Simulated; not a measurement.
**ClF₂HNNb: single points with varied inputs**

Aim: run ClF₂HNNb under a spread of inputs, and see what each costs and gives.

Computed with an electronic-structure code, Gaussian basis. Level: the settings change from run to run.

1 further run of the same task is left out (for a known fault of the program). Runs told in other sessions of the task aren't counted.

### Step 1. The relaxed structure

The structure was relaxed beforehand with PBE0-D4 in a triple-zeta def2 set. Nb takes a core potential in def2 sets; no spin-orbit term is included.

SMILES `[NH]=[Nb]([F])([F])[Cl]`, 6 atoms, charge 0, spin multiplicity 1.

Atoms are counted from 1 here; the program's logs count them from 0.

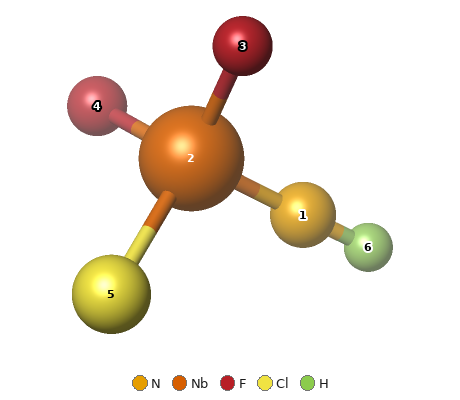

The geometry (nitrogen amber, niobium orange, fluorine red, chlorine yellow, hydrogen green); atoms are numbered from 1 in the order of the file.

Geometry (Å):

```mol
ClF2HNNb
  3D, bonds by distance, orders not assigned

  6  5  0  0  0  0  0  0  0  0999 V2000
   -0.7737    0.4848    0.8856 N   0  0
    0.2735   -0.2597   -0.2691 Nb  0  0
    1.8028   -0.8115    0.6370 F   0  0
   -0.6407   -1.7055   -1.0026 F   0  0
    0.7658    1.3139   -1.8608 Cl  0  0
   -1.3857    0.9140    1.5636 H   0  0
  1  2  8  0
  2  3  8  0
  2  4  8  0
  2  5  8  0
  1  6  8  0
M  END
```

### Step 2. revPBE/def2-mTZVPP

Options: charge -1, multiplicity 2, finite nuclei, a point charge of 2.00 e beside it.

in.yaml

```yaml
crystal:
  periodic: [false, false, false]
  atoms:
    - {symbol: N, position_ang: [-0.773713, 0.484762, 0.885618]}
    - {symbol: Nb, position_ang: [0.273507, -0.259652, -0.269103]}
    - {symbol: F, position_ang: [1.802799, -0.811463, 0.637039]}
    - {symbol: F, position_ang: [-0.640690, -1.705528, -1.002593]}
    - {symbol: Cl, position_ang: [0.765825, 1.313920, -1.860841]}
    - {symbol: H, position_ang: [-1.385730, 0.913962, 1.563580]}
basis:
  gaussian: {orbitals: def2-mTZVPP, nuclear_model: gaussian, point_charges: [{charge: 2.00, position_ang: [5.850, -0.052, 0.030]}]}
total_charge: -1
magnetization: {spin_polarized: true, initial_magnetization: 1}
hamiltonian: {xc: {name: revPBE}}
output: {forces: true}
```

Launch:

```bash
$ dft run in.yaml --threads 4 --pin off --events-out ev --progress --plain --max-ram 10444MiB
```

Standard output:

```text
Functional definition: revPBE
  name "revPBE"
  cite "Zhang & Yang, Phys. Rev. Lett. 80, 890 (1998) doi:10.1103/PhysRevLett.80.890"
  cite "Perdew, Burke & Ernzerhof, Phys. Rev. Lett. 77, 3865 (1996) doi:10.1103/PhysRevLett.77.3865"
  parameter kappa = 1.245
  parameter beta = 0.06672455060314922
  exchange = pbe_x(kappa = kappa, mu = beta*pi^2/3)
  correlation = pbe_c(beta = beta)
1083 factors; their error is unknown
mean field evaluation 1: about -21015.8627 eV, gradient 5.0e1 eV
mean field evaluation 2: about -20859.8721 eV, gradient 1.7e2 eV
mean field evaluation 4: about -21019.2028 eV, gradient 3.5e1 eV
mean field evaluation 8: about -21025.8343 eV, gradient 8.2e-1 eV
mean field evaluation 16: about -21025.8306 eV, gradient 2.0e-3 eV
mean field evaluation 32: about -21022.5828 eV, gradient 1.3e1 eV
mean field -21025.83061439 eV, -772.6850232588 hartree, gradient 1.1e-5 eV, S^2 0.750124; 8 other end points of the search recorded, 0 dependent functions left out
the calculation of the forces begins
reference -21025.83068749 eV, -772.6850259452 hartree; 29, 28 occupied and 108, 109 virtual orbitals, 1083 factors
Total energy: -21025.83068749 eV, -772.6850259452 hartree
Atom 0 at    -0.773713     0.484762     0.885618 Å, force    -0.745500     0.557475     0.963759 eV/Å
Atom 1 at     0.273507    -0.259652    -0.269103 Å, force     2.085642     0.435510    -1.315104 eV/Å
Atom 2 at     1.802799    -0.811463     0.637039 Å, force     1.478586    -0.808796     1.221230 eV/Å
Atom 3 at    -0.640690    -1.705528    -1.002593 Å, force    -0.570480    -0.928241    -0.374186 eV/Å
Atom 4 at     0.765825     1.313920    -1.860841 Å, force     0.064976     0.622491    -0.616375 eV/Å
Atom 5 at    -1.385730     0.913962     1.563580 Å, force    -0.293674     0.168615     0.265102 eV/Å
Dipole moment:    -2.249868     0.148475     0.007615 e Å
```

Wall time 6.5 s (4 threads of Arm Neoverse V1, shared host).

Largest force 2.504 eV/Å, ⟨S²⟩ 0.750.

### Step 3. MP2/ANO-RCC-VTZP

This run has multiplicity 3, restricted open-shell orbitals, atoms shaken by 0.08 Å.

in.yaml

```yaml
crystal:
  periodic: [false, false, false]
  atoms:
    - {symbol: N, position_ang: [-0.653923, 0.334270, 1.076239]}
    - {symbol: Nb, position_ang: [0.276898, -0.216854, -0.289203]}
    - {symbol: F, position_ang: [1.805055, -0.839765, 0.552543]}
    - {symbol: F, position_ang: [-0.776423, -1.637704, -1.036987]}
    - {symbol: Cl, position_ang: [0.849037, 1.282538, -1.857588]}
    - {symbol: H, position_ang: [-1.424119, 0.910611, 1.482834]}
basis:
  gaussian: {orbitals: ANO-RCC-VTZP}
magnetization: {spin_polarized: false, initial_magnetization: 2}
hamiltonian: {xc: {name: HF}}
correlation: {method: mp2}
output: {forces: true}
```

Launched as before.

Standard output:

```text
Functional definition: HF
  name "HF"
  cite "Fock, Z. Phys. 61, 126 (1930) doi:10.1007/BF01340294"
  parent pbe
  exchange = exact_x
  correlation = 0
1375 factors; integrals over basis functions are off by at most 7.8e-4 eV
mean field evaluation 1: about -123327.3995 eV, gradient 5.5e1 eV
mean field evaluation 2: about -123327.4056 eV, gradient 5.5e1 eV
mean field evaluation 4: about -123335.2808 eV, gradient 5.2e0 eV
mean field evaluation 8: about -123335.6824 eV, gradient 3.8e-1 eV
mean field evaluation 16: about -123335.7038 eV, gradient 1.4e-1 eV
mean field evaluation 32: about -123335.7253 eV, gradient 1.1e-1 eV
mean field evaluation 64: about -123335.1142 eV, gradient 6.0e0 eV
mean field evaluation 96: about -123334.3786 eV, gradient 5.0e0 eV
mean field evaluation 128: about -123335.6627 eV, gradient 5.9e-1 eV
mean field -123335.72535813 eV, -4532.5043069540 hartree, gradient 1.9e-6 eV, S^2 2.000000; 12 other end points of the search recorded, 0 dependent functions left out
mean field evaluation 160: about -123335.8939 eV, gradient 2.0e-1 eV
mean field evaluation 192: about -123335.7736 eV, gradient 1.0e0 eV
mean field evaluation 224: about -123335.8912 eV, gradient 2.1e-1 eV
mean field evaluation 256: about -123335.8035 eV, gradient 2.5e0 eV
22 core orbitals not correlated: weight in the atoms' cores, before any rotation towards them, 1.000 or more for the frozen orbitals, at most 0.000 for the correlated occupied ones
reference -123335.72535813 eV, -4532.5043069540 hartree; 21, 19 occupied and 163, 165 virtual orbitals, 1375 factors
second order -35.68503315 eV of doubles, -0.14244797 eV of singles
the calculation of the forces begins
Total energy: -123371.55283925 eV, -4533.8209426004 hartree
Relativity: scalar
Atom 0 at    -0.653923     0.334270     1.076239 Å, force    -5.560432     3.041249     6.584071 eV/Å
Atom 1 at     0.276898    -0.216854    -0.289203 Å, force     3.535766    -4.141868    -5.944437 eV/Å
Atom 2 at     1.805055    -0.839765     0.552543 Å, force     0.719620     0.056191     0.257332 eV/Å
Atom 3 at    -0.776423    -1.637704    -1.036987 Å, force     0.159642     0.749594     0.183396 eV/Å
Atom 4 at     0.849037     1.282538    -1.857588 Å, force     0.273228     0.743248    -0.835085 eV/Å
Atom 5 at    -1.424119     0.910611     1.482834 Å, force     0.872176    -0.448415    -0.245277 eV/Å
Dipole moment:    -0.429252     0.413169     0.463589 e Å
```

Wall time 2.4 min (4 threads of Arm Neoverse V1, shared host); peak memory 1 GiB.

Largest force 9.139 eV/Å, dipole 3.63 D.

### Step 4. wPBEh/ANO-RCC-VTZP

Set apart from the defaults: atoms shaken by 0.08 Å.

in.yaml

```yaml
crystal:
  periodic: [false, false, false]
  atoms:
    - {symbol: N, position_ang: [-0.661877, 0.406115, 0.869895]}
    - {symbol: Nb, position_ang: [0.320698, -0.075808, -0.198265]}
    - {symbol: F, position_ang: [1.785948, -0.704532, 0.647919]}
    - {symbol: F, position_ang: [-0.504650, -1.768475, -1.081529]}
    - {symbol: Cl, position_ang: [0.823850, 1.344607, -1.848830]}
    - {symbol: H, position_ang: [-1.362877, 0.962145, 1.614556]}
basis:
  gaussian: {orbitals: ANO-RCC-VTZP}
hamiltonian: {xc: {name: wPBEh}}
output: {forces: true}
```

The command is unchanged.

Standard output:

```text
Functional definition: wPBEh
  name "wPBEh"
  cite "Heyd, Scuseria & Ernzerhof, J. Chem. Phys. 118, 8207 (2003) doi:10.1063/1.1564060"
  cite "Krukau, Vydrov, Izmaylov & Scuseria, J. Chem. Phys. 125, 224106 (2006) doi:10.1063/1.2404663"
  cite "Heyd & Scuseria, J. Chem. Phys. 120, 7274 (2004) doi:10.1063/1.1668634"
  cite "Ernzerhof & Perdew, J. Chem. Phys. 109, 3313 (1998) doi:10.1063/1.476928"
  cite "Perdew, Burke & Ernzerhof, Phys. Rev. Lett. 77, 3865 (1996) doi:10.1103/PhysRevLett.77.3865"
  parent pbe
  parameter a = 0.25
  parameter omega = 0.11/bohr
  exchange = wpbe_x - a*pbe_x_sr(omega) + a*exact_x_sr(omega)
  correlation = pbe_c
1807 factors; their error is unknown
90 factors; integrals over basis functions are off by at most 2.6e-6 eV
mean field evaluation 1: about -123415.9970 eV, gradient 8.7e1 eV
mean field evaluation 2: about -123350.5626 eV, gradient 2.1e2 eV
mean field evaluation 4: about -123427.6614 eV, gradient 1.5e1 eV
mean field evaluation 8: about -123428.1333 eV, gradient 1.1e-1 eV
mean field evaluation 16: about -123428.3003 eV, gradient 1.5e-3 eV
mean field -123428.30032278 eV, -4535.9063741552 hartree, gradient 4.7e-5 eV, S^2 0.000000; 0 other end points of the search recorded, 0 dependent functions left out
the calculation of the forces begins
reference -123428.30039830 eV, -4535.9063769305 hartree; 42, 42 occupied and 164, 164 virtual orbitals, 1807 factors
Total energy: -123428.30039830 eV, -4535.9063769305 hartree
Relativity: scalar
Atom 0 at    -0.661877     0.406115     0.869895 Å, force   -12.188856     7.669540    13.209527 eV/Å
Atom 1 at     0.320698    -0.075808    -0.198265 Å, force     6.863846    -9.093722   -12.422693 eV/Å
Atom 2 at     1.785948    -0.704532     0.647919 Å, force     1.695234    -0.397872     1.268402 eV/Å
Atom 3 at    -0.504650    -1.768475    -1.081529 Å, force     1.024400     2.602775     1.388506 eV/Å
Atom 4 at     0.823850     1.344607    -1.848830 Å, force     0.159026     1.391970    -0.845394 eV/Å
Atom 5 at    -1.362877     0.962145     1.614556 Å, force     2.446349    -2.172691    -2.598348 eV/Å
Dipole moment:    -0.223382     0.632181     0.542358 e Å
```

Wall time 14 s (4 threads of Arm Neoverse V1, shared host); peak memory 0.97 GiB.

Largest force 19.542 eV/Å, dipole 4.14 D.

### Step 5. B97/def2-SVPD

Options: charge -1, multiplicity 2, the search for lower states set to full.

in.yaml

```yaml
crystal:
  periodic: [false, false, false]
  atoms:
    - {symbol: N, position_ang: [-0.773713, 0.484762, 0.885618]}
    - {symbol: Nb, position_ang: [0.273507, -0.259652, -0.269103]}
    - {symbol: F, position_ang: [1.802799, -0.811463, 0.637039]}
    - {symbol: F, position_ang: [-0.640690, -1.705528, -1.002593]}
    - {symbol: Cl, position_ang: [0.765825, 1.313920, -1.860841]}
    - {symbol: H, position_ang: [-1.385730, 0.913962, 1.563580]}
basis:
  gaussian: {orbitals: def2-SVPD}
total_charge: -1
magnetization: {spin_polarized: true, initial_magnetization: 1}
hamiltonian: {xc: {name: B97}}
scf: {lower_state_search: full}
```

The command is unchanged.

Standard output:

```text
Functional definition: B97
  name "B97"
  cite "Becke, J. Chem. Phys. 107, 8554 (1997) doi:10.1063/1.475007"
  parameter cx = 0.1943
  parameter cx0 = 0.8094
  parameter cx1 = 0.5073
  parameter cx2 = 0.7481
  parameter css0 = 0.1737
  parameter css1 = 2.3487
  parameter css2 = -2.4868
  parameter cos0 = 0.9454
  parameter cos1 = 0.7471
  parameter cos2 = -4.5961
  exchange = spin_sum(e_x_unif_s*poly(b97_u_x, cx0, cx1, cx2)) + cx*exact_x
  correlation = spin_sum(e_c_pw_same_spin*poly(b97_u_same, css0, css1, css2))
      + integral(e_c_pw_opposite_spin*poly(b97_u_opposite, cos0, cos1, cos2))
1207 factors; their error is unknown
mean field evaluation 1: about -20999.7625 eV, gradient 4.1e1 eV
mean field evaluation 2: about -20934.2531 eV, gradient 1.2e2 eV
mean field evaluation 4: about -21006.5177 eV, gradient 7.5e0 eV
mean field evaluation 8: about -21006.8077 eV, gradient 1.1e-1 eV
mean field evaluation 16: about -21006.9054 eV, gradient 2.7e-2 eV
mean field evaluation 32: about -21006.9061 eV, gradient 9.1e-6 eV
mean field evaluation 64: about -20990.4564 eV, gradient 1.8e1 eV
mean field evaluation 96: about -20908.9474 eV, gradient 1.3e2 eV
mean field evaluation 128: about -21006.8122 eV, gradient 4.4e0 eV
mean field evaluation 160: about -21006.9108 eV, gradient 1.7e-1 eV
mean field evaluation 192: about -21006.8487 eV, gradient 1.1e0 eV
mean field evaluation 224: about -21006.8381 eV, gradient 6.4e-4 eV
mean field evaluation 256: about -21006.9061 eV, gradient 4.7e-4 eV
mean field evaluation 288: about -21006.8383 eV, gradient 1.0e-2 eV
mean field evaluation 320: about -21006.8381 eV, gradient 5.8e-4 eV
mean field -21006.90613489 eV, -771.9895614650 hartree, gradient 9.1e-6 eV, S^2 0.752547; 15 other end points of the search recorded, 0 dependent functions left out
reference -21006.90617781 eV, -771.9895630420 hartree; 29, 28 occupied and 106, 107 virtual orbitals, 1207 factors
Total energy: -21006.90617781 eV, -771.9895630420 hartree
```

It took 99 s on 4 threads of Arm Neoverse V1, shared host; peak memory 0.81 GiB.

⟨S²⟩ 0.753.

### Step 6. r2SCAN/def2-TZVP

Set apart from the defaults: multiplicity 3, atoms shaken by 0.08 Å.

in.yaml

```yaml
crystal:
  periodic: [false, false, false]
  atoms:
    - {symbol: N, position_ang: [-1.091792, 0.644085, 0.875869]}
    - {symbol: Nb, position_ang: [0.324735, -0.222176, -0.121279]}
    - {symbol: F, position_ang: [1.693861, -0.826165, 0.769611]}
    - {symbol: F, position_ang: [-0.754829, -1.685921, -1.057513]}
    - {symbol: Cl, position_ang: [0.748813, 1.352695, -1.807818]}
    - {symbol: H, position_ang: [-1.411893, 0.906624, 1.687846]}
basis:
  gaussian: {orbitals: def2-TZVP}
magnetization: {spin_polarized: true, initial_magnetization: 2}
hamiltonian: {xc: {name: r2SCAN}}
```

Same command.

Standard output:

```text
Functional definition: r2SCAN
  name "r2SCAN"
  cite "Furness, Kaplan, Ning, Perdew & Sun, J. Phys. Chem. Lett. 11, 8208 (2020) doi:10.1021/acs.jpclett.0c02405"
  cite "Furness, Kaplan, Ning, Perdew & Sun, J. Phys. Chem. Lett. 11, 9248 (2020) doi:10.1021/acs.jpclett.0c03077"
  parent r2scan
  parameter k0 = 0.174
  parameter k1 = 0.065
  parameter a1 = 4.9479
  exchange = r2scan_x(k0 = k0, k1 = k1, a1 = a1)
  correlation = r2scan_c
1085 factors; their error is unknown
mean field evaluation 1: about -20992.7932 eV, gradient 7.1e1 eV
mean field evaluation 2: about -20737.7402 eV, gradient 2.2e2 eV
mean field evaluation 4: about -20990.9094 eV, gradient 7.5e1 eV
mean field evaluation 8: about -21016.2034 eV, gradient 2.6e0 eV
mean field evaluation 16: about -21016.2375 eV, gradient 1.2e-1 eV
mean field evaluation 32: about -21016.2403 eV, gradient 3.0e-5 eV
mean field evaluation 64: about -21015.9598 eV, gradient 1.5e0 eV
mean field -21016.24025792 eV, -772.3325841591 hartree, gradient 9.4e-6 eV, S^2 2.007696; 9 other end points of the search recorded, 0 dependent functions left out
reference -21016.24028278 eV, -772.3325850727 hartree; 29, 27 occupied and 147, 149 virtual orbitals, 1085 factors
Total energy: -21016.24028278 eV, -772.3325850727 hartree
```

Wall time 37 s (4 threads of Arm Neoverse V1, shared host); peak memory 0.55 GiB.

⟨S²⟩ 2.008.

### Step 7. BHLYP/def2-TZVP

This run has the search for lower states set to light.

in.yaml

```yaml
crystal:
  periodic: [false, false, false]
  atoms:
    - {symbol: N, position_ang: [-0.773713, 0.484762, 0.885618]}
    - {symbol: Nb, position_ang: [0.273507, -0.259652, -0.269103]}
    - {symbol: F, position_ang: [1.802799, -0.811463, 0.637039]}
    - {symbol: F, position_ang: [-0.640690, -1.705528, -1.002593]}
    - {symbol: Cl, position_ang: [0.765825, 1.313920, -1.860841]}
    - {symbol: H, position_ang: [-1.385730, 0.913962, 1.563580]}
basis:
  gaussian: {orbitals: def2-TZVP}
hamiltonian: {xc: {name: BHLYP}}
scf: {lower_state_search: light}
output: {forces: true}
```

Same command.

Standard output:

```text
Functional definition: BHLYP
  name "BHLYP"
  cite "Becke, J. Chem. Phys. 98, 1372 (1993) doi:10.1063/1.464304"
  cite "Becke, Phys. Rev. A 38, 3098 (1988) doi:10.1103/PhysRevA.38.3098"
  cite "Lee, Yang & Parr, Phys. Rev. B 37, 785 (1988) doi:10.1103/PhysRevB.37.785"
  parameter a = 0.5
  exchange = (1 - a)*b88_x + a*exact_x
  correlation = lyp_c
1292 factors; their error is unknown
mean field evaluation 1: about -21003.8156 eV, gradient 8.5e1 eV
mean field evaluation 2: about -20931.9245 eV, gradient 2.1e2 eV
mean field evaluation 4: about -21016.4539 eV, gradient 1.3e1 eV
mean field evaluation 8: about -21016.7489 eV, gradient 6.4e-2 eV
mean field evaluation 16: about -21016.9320 eV, gradient 4.0e-4 eV
mean field -21016.93196282 eV, -772.3580038456 hartree, gradient 2.4e-5 eV, S^2 0.000000; 0 other end points of the search recorded, 0 dependent functions left out
the calculation of the forces begins
reference -21016.93215370 eV, -772.3580108602 hartree; 28, 28 occupied and 148, 148 virtual orbitals, 1292 factors
Total energy: -21016.93215370 eV, -772.3580108602 hartree
Atom 0 at    -0.773713     0.484762     0.885618 Å, force     0.057982    -0.056013    -0.055979 eV/Å
Atom 1 at     0.273507    -0.259652    -0.269103 Å, force    -0.364021     0.085225     0.496049 eV/Å
Atom 2 at     1.802799    -0.811463     0.637039 Å, force    -0.041932     0.005653    -0.071298 eV/Å
Atom 3 at    -0.640690    -1.705528    -1.002593 Å, force     0.068797     0.046167     0.003004 eV/Å
Atom 4 at     0.765825     1.313920    -1.860841 Å, force     0.053411     0.072638    -0.119204 eV/Å
Atom 5 at    -1.385730     0.913962     1.563580 Å, force     0.225763    -0.153670    -0.252571 eV/Å
Dipole moment:    -0.178702     0.140188     0.189846 e Å
```

Wall time 3.1 s (4 threads of Arm Neoverse V1, shared host); peak memory 0.43 GiB.

Largest force 0.621 eV/Å, dipole 1.42 D.

### Step 8. wPBEh/def2-TZVPP

Set apart from the defaults: atoms shaken by 0.15 Å.

in.yaml

```yaml
crystal:
  periodic: [false, false, false]
  atoms:
    - {symbol: N, position_ang: [-0.740829, 0.379704, 1.030498]}
    - {symbol: Nb, position_ang: [0.377988, -0.111765, -0.370847]}
    - {symbol: F, position_ang: [2.097664, -0.917773, 0.671648]}
    - {symbol: F, position_ang: [-0.741258, -1.728713, -0.597847]}
    - {symbol: Cl, position_ang: [0.725358, 1.149039, -1.875956]}
    - {symbol: H, position_ang: [-1.237868, 0.927027, 1.617110]}
basis:
  gaussian: {orbitals: def2-TZVPP}
hamiltonian: {xc: {name: wPBEh}}
```

The command is unchanged.

Standard output:

```text
Functional definition: wPBEh
  name "wPBEh"
  cite "Heyd, Scuseria & Ernzerhof, J. Chem. Phys. 118, 8207 (2003) doi:10.1063/1.1564060"
  cite "Krukau, Vydrov, Izmaylov & Scuseria, J. Chem. Phys. 125, 224106 (2006) doi:10.1063/1.2404663"
  cite "Heyd & Scuseria, J. Chem. Phys. 120, 7274 (2004) doi:10.1063/1.1668634"
  cite "Ernzerhof & Perdew, J. Chem. Phys. 109, 3313 (1998) doi:10.1063/1.476928"
  cite "Perdew, Burke & Ernzerhof, Phys. Rev. Lett. 77, 3865 (1996) doi:10.1103/PhysRevLett.77.3865"
  parent pbe
  parameter a = 0.25
  parameter omega = 0.11/bohr
  exchange = wpbe_x - a*pbe_x_sr(omega) + a*exact_x_sr(omega)
  correlation = pbe_c
1228 factors; their error is unknown
87 factors; integrals over basis functions are off by at most 1.9e-6 eV
mean field evaluation 1: about -20990.2245 eV, gradient 9.9e1 eV
mean field evaluation 2: about -20715.6756 eV, gradient 3.5e2 eV
mean field evaluation 4: about -21004.0569 eV, gradient 5.5e1 eV
mean field evaluation 8: about -21009.8699 eV, gradient 7.2e-1 eV
mean field evaluation 16: about -21009.9587 eV, gradient 7.2e-4 eV
mean field -21009.95866183 eV, -772.1017397609 hartree, gradient 6.5e-5 eV, S^2 0.000000; 0 other end points of the search recorded, 0 dependent functions left out
reference -21009.95873604 eV, -772.1017424879 hartree; 28, 28 occupied and 177, 177 virtual orbitals, 1228 factors
Total energy: -21009.95873604 eV, -772.1017424879 hartree
```

It took 2.8 s on 4 threads of Arm Neoverse V1, shared host.

### Step 9. All runs side by side

| level | charge | multiplicity | geometry | functions | energy (eV) | time |
| --- | --- | --- | --- | --- | --- | --- |
| revPBE/def2-mTZVPP | -1 | 2 | relaxed, point charge | 137 | -21025.831 | 6.5 s |
| MP2/ANO-RCC-VTZP | 0 | 3 | shaken | 206 | -123371.553 | 2.4 min |
| wPBEh/ANO-RCC-VTZP | 0 | 1 | shaken | 206 | -123428.300 | 14 s |
| B97/def2-SVPD | -1 | 2 | relaxed | 135 | -21006.906 | 99 s |
| r2SCAN/def2-TZVP | 0 | 3 | shaken | 176 | -21016.240 | 37 s |
| BHLYP/def2-TZVP | 0 | 1 | relaxed | 176 | -21016.932 | 3.1 s |
| wPBEh/def2-TZVPP | 0 | 1 | shaken | 205 | -21009.959 | 2.8 s |

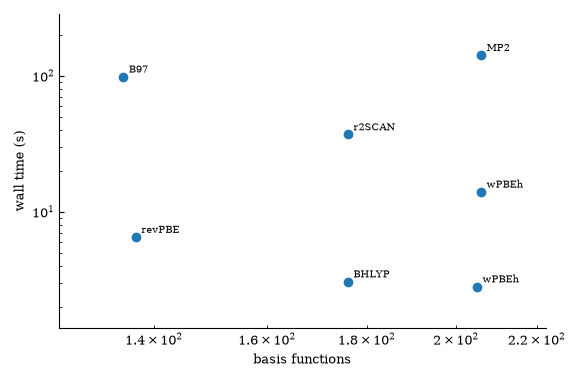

Wall time against the number of basis functions (shared host).

### Step 10. Outcome

```
quantity                      value
    runs                          7
quickest    wPBEh/def2-TZVPP, 2.8 s
 slowest  MP2/ANO-RCC-VTZP, 2.4 min
```

What this shows: The runs differ in state or geometry as well as level, so their energies can't be set against each other. Run time spans a factor of 51, from wPBEh/def2-TZVPP to MP2/ANO-RCC-VTZP. The jobs differ in tasks and options as well as level. At the PBE0-D4/def2-TZVP geometry and in the same state, the sound runs without point charges leave forces up to 0.62 eV/Å (BHLYP/def2-TZVP), against 19.5 eV/Å where the atoms were moved.
